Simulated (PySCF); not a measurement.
# 2-Propanamine: electronic excitations at several levels of theory

How much do the electronic excitations of 2-Propanamine (`CC(C)N`) depend on the level of theory, and what does each level cost?

Programs: PySCF 2.14.0, with density-fitted response routines of our own. Each step states its level of theory. These are calculated values for one molecule in the gas phase, unless marked as measured. Atoms count from 0, in the outputs and in this text.

**Measured values to compare with.**

From NIST CCCBDB Release 22 (SRD 101), experimental dipoles, for the gas: dipole moment 1.19 D.

From NIST CCCBDB Release 22 (SRD 101), experimental polarizabilities, for the gas: polarisability 7.769 Å³.

How close the calculation comes is told below.

### 1 The molecule as given

13 atoms, charge 0, multiplicity 1; geometry from: MMFF94s.

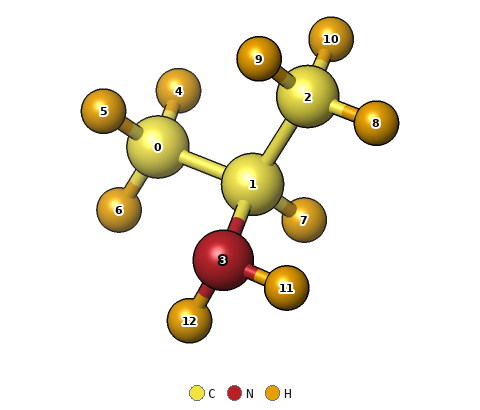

The starting geometry (carbon yellow, nitrogen red, hydrogen amber), atoms numbered.

### 2 Relaxing the molecule at PBE0-D3(BJ)/def2-SVP

The job: settings as JSON, then the geometry in Å.

```
{"job": {"xc": "PBE0", "basis": "def2-SVP", "d3": "d3bj", "grid": 1, "kind": "geom"}, "charge": 0, "multiplicity": 1}
C     -0.615006     1.113468     0.572564
C     -0.092793     0.008574    -0.339938
C      1.351596    -0.345051    -0.001051
N     -0.933134    -1.179091    -0.201139
H     -0.004422     2.017352     0.472488
H     -0.595306     0.809789     1.625392
H     -1.646534     1.380173     0.316892
H     -0.139573     0.354152    -1.379016
H      1.732516    -1.125877    -0.668703
H      1.447336    -0.705123     1.029598
H      1.999591     0.531088    -0.112040
H     -0.613973    -1.903016    -0.843662
H     -1.890297    -0.956437    -0.471386
```

Command:

```
$ OMP_NUM_THREADS=1 python probes_run.py task.json out
```

One launch serves the whole session: the jobs run in the order shown.

Output:

```text
step   0  E = -174.15503862  max force = 0.010689
step   1  E = -174.15604790  max force = 0.002301
step   2  E = -174.15609331  max force = 0.000522
step   3  E = -174.15609967  max force = 0.000169
optimisation converged
```

It took 12 s on 1 thread of Arm Neoverse V2, shared host; peak memory 0.41 GiB.

Step by step:

```
step  energy from step 0 (eV)  largest force component (eV/Å)
   0                   0.0000                          0.5497
   1                  -0.0275                          0.1183
   2                  -0.0287                          0.0268
   3                  -0.0289                          0.0087
```

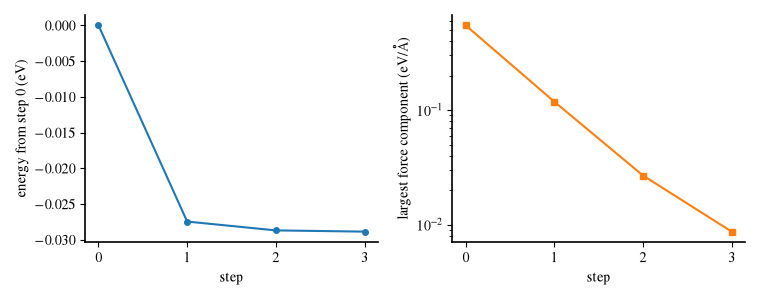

Energy and force, step by step.

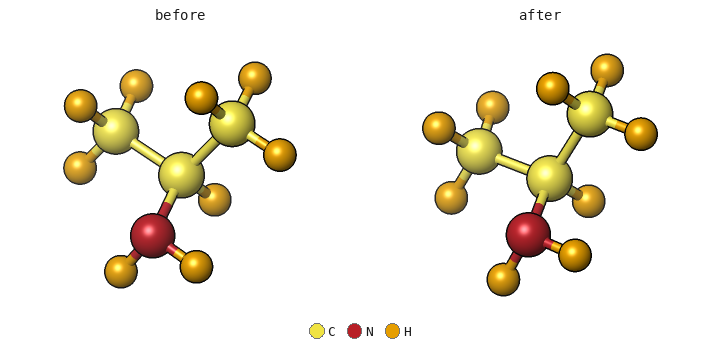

The geometry before (left) and after (right).

Distances of close pairs at the start and the end, largest changes first:

```
  bond  before (Å)  after (Å)  change (Å)
 C1–H7       1.096      1.114      +0.018
 C2–H8       1.096      1.102      +0.006
 C0–H6       1.096      1.102      +0.006
 C1–N3       1.462      1.455      -0.006
 C0–H5       1.096      1.101      +0.005
 C2–H9       1.096      1.101      +0.005
C2–H10       1.095      1.100      +0.005
 C0–H4       1.095      1.100      +0.005
```

The next job starts from the end point, and lists it.

```
                         at the end point                value
  point group (found at 0.08 Å tolerance)                   Cs
rotational constants (GHz, main isotopes)  8.412, 8.006, 4.689
                        dipole moment (D)                 1.28
```

### 3 Excited states and response: wB97X-D/def2-SVPD

The job: settings as JSON, then the geometry in Å.

```
{"job": {"kind": "uv", "xc": "wB97X-D", "basis": "def2-SVPD", "ip": true}, "charge": 0, "multiplicity": 1}
C     -0.846507     1.034604     0.387934
C     -0.047463    -0.026193    -0.353243
C      1.375503    -0.121785     0.175330
N     -0.702816    -1.314726    -0.186280
H     -0.369000     2.022883     0.309336
H     -0.931765     0.766271     1.452583
H     -1.866120     1.122463    -0.020909
H      0.013738     0.287472    -1.420102
H      1.951465    -0.888639    -0.367572
H      1.365664    -0.399813     1.240816
H      1.906948     0.835379     0.063992
H     -0.204954    -2.033625    -0.708873
H     -1.644669    -1.284373    -0.573103
```

Level: TDDFT wB97X-D/def2-SVPD, vertical, gas phase, core orbitals frozen in the response.

Output:

```text
coarse grid: 9904 points
cycle   1  E = -174.2685585424  dE =  2.377e-01  |g| = 3.354e-01  |ddm| = 4.488e+00
cycle   2  E = -174.2804525553  dE = -1.189e-02  |g| = 2.880e-01  |ddm| = 1.848e+00
cycle   3  E = -174.2979638618  dE = -1.751e-02  |g| = 3.125e-02  |ddm| = 7.618e-01
cycle   4  E = -174.2981834671  dE = -2.196e-04  |g| = 1.455e-02  |ddm| = 1.843e-01
cycle   5  E = -174.2982346785  dE = -5.121e-05  |g| = 2.563e-03  |ddm| = 5.607e-02
cycle   6  E = -174.2982371599  dE = -2.481e-06  |g| = 5.363e-04  |ddm| = 4.421e-02
final grid: 92968 points
cycle   7  E = -174.3211957708  dE = -8.424e-05  |g| = 3.614e-03  |ddm| = 1.286e-01
cycle   8  E = -174.3211977008  dE = -1.930e-06  |g| = 2.968e-03  |ddm| = 1.453e-02
cycle   9  E = -174.3211994987  dE = -1.798e-06  |g| = 5.079e-04  |ddm| = 1.293e-02
cycle  10  E = -174.3211995802  dE = -8.153e-08  |g| = 1.014e-04  |ddm| = 4.226e-03
cycle  11  E = -174.3211995841  dE = -3.863e-09  |g| = 3.759e-05  |ddm| = 1.213e-03
cycle  12  E = -174.3211995847  dE = -6.137e-10  |g| = 9.544e-06  |ddm| = 5.667e-04
converged SCF energy = -174.3211995847

Static polarisability (au): isotropic 49.003, principal 45.386 50.503 51.120

Singlet excitations
state   eV       nm        f      main configurations
  1   6.6411    186.7   0.01459   H->L 0.80, H->L+2 0.14
  2   7.9436    156.1   0.00004   H->L+1 0.73, H->L+4 0.23
  3   8.0994    153.1   0.06477   H->L+3 0.66, H->L+2 0.13, H->L 0.12
  4   8.2470    150.3   0.06965   H->L+2 0.67, H->L+3 0.23
  5   9.0314    137.3   0.04420   H->L+4 0.68, H->L+1 0.24
  6   9.4095    131.8   0.00752   H->L+5 0.80
  7   9.4675    131.0   0.02319   H->L+6 0.84
  8   9.4681    130.9   0.06801   H-1->L 0.90
  9   9.7137    127.6   0.00788   H-2->L 0.83
 10   9.9532    124.6   0.00905   H->L+8 0.41, H->L+7 0.40

Triplet excitations (Tamm-Dancoff, eV): 6.4477 7.7882 7.9354 8.1178
Vertical ionisation energy (delta-SCF) = 9.3768 eV
```

It took 30 s on 1 thread of Arm Neoverse V2, shared host; peak memory 0.64 GiB.

The orbitals next to the gap, with their largest atomic shares:

```
orbital      eV                      atoms
 HOMO−3  -12.11  N3 18 %, C0 17 %, C2 16 %
 HOMO−2  -11.62  C1 22 %, C0 16 %, C2 16 %
 HOMO−1  -11.40  C0 24 %, C2 24 %, C1 22 %
   HOMO   -8.84   N3 61 %, C1 14 %, H7 8 %
   LUMO    2.40  C0 14 %, C2 14 %, C1 12 %
 LUMO+1    3.26  C2 17 %, C0 16 %, H8 13 %
 LUMO+2    3.33   H7 13 %, H5 10 %, C0 9 %
```

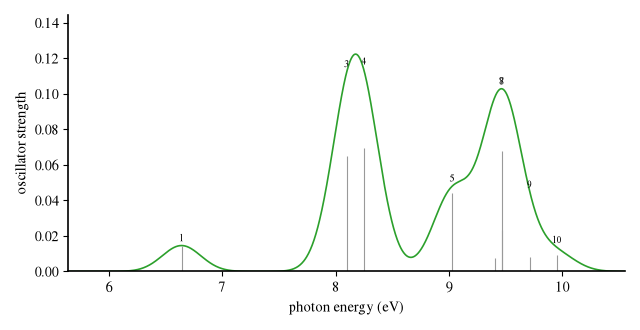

Absorption spectrum from the 10 singlet states computed; above the last one it falls off for lack of states. Lines are broadened to a width of 0.40 eV (Gaussian).

Ground-state properties from the same run:

```
           property  computed  measured
  dipole moment (D)      1.32      1.19
polarisability (Å³)      7.26      7.77
 HOMO–LUMO gap (eV)     11.24         –
      −ε(HOMO) (eV)      8.84         –
```

Measured: gas; NIST CCCBDB Release 22 (SRD 101), experimental dipoles; gas; NIST CCCBDB Release 22 (SRD 101), experimental polarizabilities.

### 4 TDDFT and polarisability: LC-wPBE/def2-SVPD

Settings changed since step 3:

```diff
@@ -1,2 +1,2 @@
-{"job": {"kind": "uv", "xc": "wB97X-D", "basis": "def2-SVPD", "ip": true}, "charge": 0, "multiplicity": 1}
+{"job": {"kind": "uv", "xc": "LC-wPBE", "basis": "def2-SVPD", "ip": true}, "charge": 0, "multiplicity": 1}
 C     -0.846507     1.034604     0.387934
```

With the program's defaults for keys left out, this is: TDDFT LC-wPBE/def2-SVPD, vertical, gas phase, core orbitals frozen in the response.

Output:

```text
coarse grid: 9904 points
cycle   1  E = -174.2239438091  dE =  3.134e-01  |g| = 3.191e-01  |ddm| = 4.487e+00
cycle   2  E = -174.2414170986  dE = -1.747e-02  |g| = 2.262e-01  |ddm| = 1.762e+00
cycle   3  E = -174.2516043914  dE = -1.019e-02  |g| = 3.697e-02  |ddm| = 7.034e-01
cycle   4  E = -174.2519669147  dE = -3.625e-04  |g| = 1.159e-02  |ddm| = 2.046e-01
cycle   5  E = -174.2520028275  dE = -3.591e-05  |g| = 3.029e-03  |ddm| = 5.325e-02
cycle   6  E = -174.2520061578  dE = -3.330e-06  |g| = 5.912e-04  |ddm| = 3.142e-02
final grid: 92968 points
cycle   7  E = -174.2782398380  dE = -2.216e-05  |g| = 4.461e-03  |ddm| = 5.505e-02
cycle   8  E = -174.2782423757  dE = -2.538e-06  |g| = 3.632e-03  |ddm| = 2.051e-02
cycle   9  E = -174.2782448183  dE = -2.443e-06  |g| = 2.791e-04  |ddm| = 9.856e-03
cycle  10  E = -174.2782448371  dE = -1.872e-08  |g| = 1.574e-04  |ddm| = 1.121e-03
cycle  11  E = -174.2782448435  dE = -6.427e-09  |g| = 2.048e-05  |ddm| = 4.153e-04
cycle  12  E = -174.2782448437  dE = -2.402e-10  |g| = 8.150e-06  |ddm| = 1.165e-04
converged SCF energy = -174.2782448437

Static polarisability (au): isotropic 47.615, principal 44.086 49.043 49.716

Singlet excitations
state   eV       nm        f      main configurations
  1   6.9884    177.4   0.01312   H->L 0.68, H->L+2 0.19, H->L+3 0.09
  2   8.3562    148.4   0.00032   H->L+1 0.57, H->L+4 0.35
  3   8.5187    145.5   0.09197   H->L+3 0.76, H->L 0.10
  4   8.8339    140.4   0.04421   H->L+2 0.69, H->L 0.14
  5   9.5767    129.5   0.04159   H->L+4 0.48, H->L+1 0.38
  6   9.9419    124.7   0.07915   H-1->L 0.90
  7   9.9511    124.6   0.00595   H->L+5 0.47, H->L+9 0.13, H-2->L 0.13
  8  10.0375    123.5   0.01963   H->L+6 0.70, H->L+5 0.09
  9  10.2864    120.5   0.01806   H-2->L 0.59, H->L+5 0.14
 10  10.4401    118.8   0.00920   H->L+9 0.37, H->L+7 0.21, H->L+5 0.12

Triplet excitations (Tamm-Dancoff, eV): 6.6162 8.0477 8.0943 8.5501
Vertical ionisation energy (delta-SCF) = 9.4758 eV
```

It took 37 s on 1 thread of Arm Neoverse V2, shared host; peak memory 0.59 GiB.

Key values: HOMO -9.73 eV, LUMO 2.52 eV; lowest singlet 6.99 eV.

### 5 TDDFT and polarisability: PBE0/6-31G*

Settings changed since step 4:

```diff
@@ -1,2 +1,2 @@
-{"job": {"kind": "uv", "xc": "LC-wPBE", "basis": "def2-SVPD", "ip": true}, "charge": 0, "multiplicity": 1}
+{"job": {"kind": "uv", "xc": "PBE0", "basis": "6-31G*"}, "charge": 0, "multiplicity": 1}
 C     -0.846507     1.034604     0.387934
```

With the program's defaults for keys left out, this is: TDDFT PBE0/6-31G*, vertical, gas phase, core orbitals frozen in the response.

Output:

```text
coarse grid: 9904 points
cycle   1  E = -174.2523498843  dE =  1.644e-01  |g| = 4.453e-01  |ddm| = 2.902e+00
cycle   2  E = -174.2390756740  dE =  1.327e-02  |g| = 5.115e-01  |ddm| = 9.159e-01
cycle   3  E = -174.3027226686  dE = -6.365e-02  |g| = 3.337e-02  |ddm| = 4.961e-01
cycle   4  E = -174.3028985871  dE = -1.759e-04  |g| = 1.770e-02  |ddm| = 4.222e-02
cycle   5  E = -174.3029700672  dE = -7.148e-05  |g| = 2.372e-03  |ddm| = 1.684e-02
cycle   6  E = -174.3029712697  dE = -1.202e-06  |g| = 6.863e-04  |ddm| = 2.369e-03
final grid: 92968 points
cycle   7  E = -174.2667513262  dE = -2.246e-05  |g| = 8.312e-03  |ddm| = 1.899e-02
cycle   8  E = -174.2667451472  dE =  6.179e-06  |g| = 9.838e-03  |ddm| = 1.768e-02
cycle   9  E = -174.2667695116  dE = -2.436e-05  |g| = 4.033e-04  |ddm| = 9.293e-03
cycle  10  E = -174.2667695441  dE = -3.248e-08  |g| = 1.608e-04  |ddm| = 4.750e-04
cycle  11  E = -174.2667695497  dE = -5.632e-09  |g| = 3.293e-05  |ddm| = 1.547e-04
cycle  12  E = -174.2667695499  dE = -2.421e-10  |g| = 1.087e-05  |ddm| = 4.638e-05
converged SCF energy = -174.2667695499

Static polarisability (au): isotropic 40.303, principal 35.699 42.385 42.825

Singlet excitations
state   eV       nm        f      main configurations
  1   7.3385    169.0   0.01573   H->L 0.97
  2   8.9739    138.2   0.01351   H->L+2 0.94
  3   9.1050    136.2   0.00899   H->L+1 0.93
  4   9.6264    128.8   0.02472   H->L+3 0.96
  5   9.8063    126.4   0.09813   H->L+4 0.96
  6  10.0340    123.6   0.02582   H->L+5 0.94
  7  10.3421    119.9   0.04939   H-1->L 0.99
  8  10.3997    119.2   0.01251   H->L+6 0.92
  9  10.5251    117.8   0.00608   H-2->L 0.90
 10  10.9253    113.5   0.00850   H->L+7 0.99

Triplet excitations (Tamm-Dancoff, eV): 6.8455 8.3589 8.6440 9.1588
```

Run time: 6.2 s. Hardware: 1 thread of Arm Neoverse V2, shared host; peak memory 0.45 GiB.

This run: HOMO -6.49 eV, LUMO 2.45 eV; lowest singlet 7.34 eV.

### 6 Excited states and response: PBE0/def2-SVP

Settings changed since step 5:

```diff
@@ -1,2 +1,2 @@
-{"job": {"kind": "uv", "xc": "PBE0", "basis": "6-31G*"}, "charge": 0, "multiplicity": 1}
+{"job": {"kind": "uv", "xc": "PBE0", "basis": "def2-SVP"}, "charge": 0, "multiplicity": 1}
 C     -0.846507     1.034604     0.387934
```

Level: TDDFT PBE0/def2-SVP, vertical, gas phase, core orbitals frozen in the response.

Output:

```text
coarse grid: 9904 points
cycle   1  E = -174.0838150366  dE =  1.376e-01  |g| = 4.124e-01  |ddm| = 3.288e+00
cycle   2  E = -174.0712228862  dE =  1.259e-02  |g| = 4.832e-01  |ddm| = 9.271e-01
cycle   3  E = -174.1276222788  dE = -5.640e-02  |g| = 3.213e-02  |ddm| = 5.097e-01
cycle   4  E = -174.1277797187  dE = -1.574e-04  |g| = 1.781e-02  |ddm| = 4.637e-02
cycle   5  E = -174.1278522290  dE = -7.251e-05  |g| = 2.561e-03  |ddm| = 1.870e-02
cycle   6  E = -174.1278536705  dE = -1.441e-06  |g| = 6.475e-04  |ddm| = 2.771e-03
final grid: 92968 points
cycle   7  E = -174.1490360727  dE = -2.201e-05  |g| = 7.976e-03  |ddm| = 2.440e-02
cycle   8  E = -174.1490294331  dE =  6.640e-06  |g| = 9.570e-03  |ddm| = 1.780e-02
cycle   9  E = -174.1490526708  dE = -2.324e-05  |g| = 3.805e-04  |ddm| = 9.709e-03
cycle  10  E = -174.1490526998  dE = -2.899e-08  |g| = 1.464e-04  |ddm| = 4.916e-04
cycle  11  E = -174.1490527046  dE = -4.776e-09  |g| = 2.860e-05  |ddm| = 1.631e-04
cycle  12  E = -174.1490527048  dE = -1.713e-10  |g| = 1.005e-05  |ddm| = 4.398e-05
converged SCF energy = -174.1490527048

Static polarisability (au): isotropic 42.092, principal 37.538 43.760 44.980

Singlet excitations
state   eV       nm        f      main configurations
  1   6.7285    184.3   0.01523   H->L 0.96
  2   8.1949    151.3   0.00384   H->L+2 0.90
  3   8.2988    149.4   0.00976   H->L+1 0.91
  4   8.7822    141.2   0.13274   H->L+3 0.86, H->L+4 0.09
  5   8.9830    138.0   0.00269   H->L+4 0.87, H->L+3 0.11
  6   9.1610    135.3   0.03118   H->L+5 0.89, H->L+2 0.09
  7   9.6054    129.1   0.00579   H->L+6 0.99
  8   9.7001    127.8   0.06767   H-1->L 0.99
  9   9.8472    125.9   0.00133   H-2->L 0.98
 10  10.3479    119.8   0.01198   H->L+7 0.98

Triplet excitations (Tamm-Dancoff, eV): 6.3398 7.7934 7.9492 8.3037
```

Wall time 8.5 s (1 thread of Arm Neoverse V2, shared host); peak memory 0.51 GiB.

In short: HOMO -6.58 eV, LUMO 1.63 eV; lowest singlet 6.73 eV.

(Part 1 of 2 ends here.)
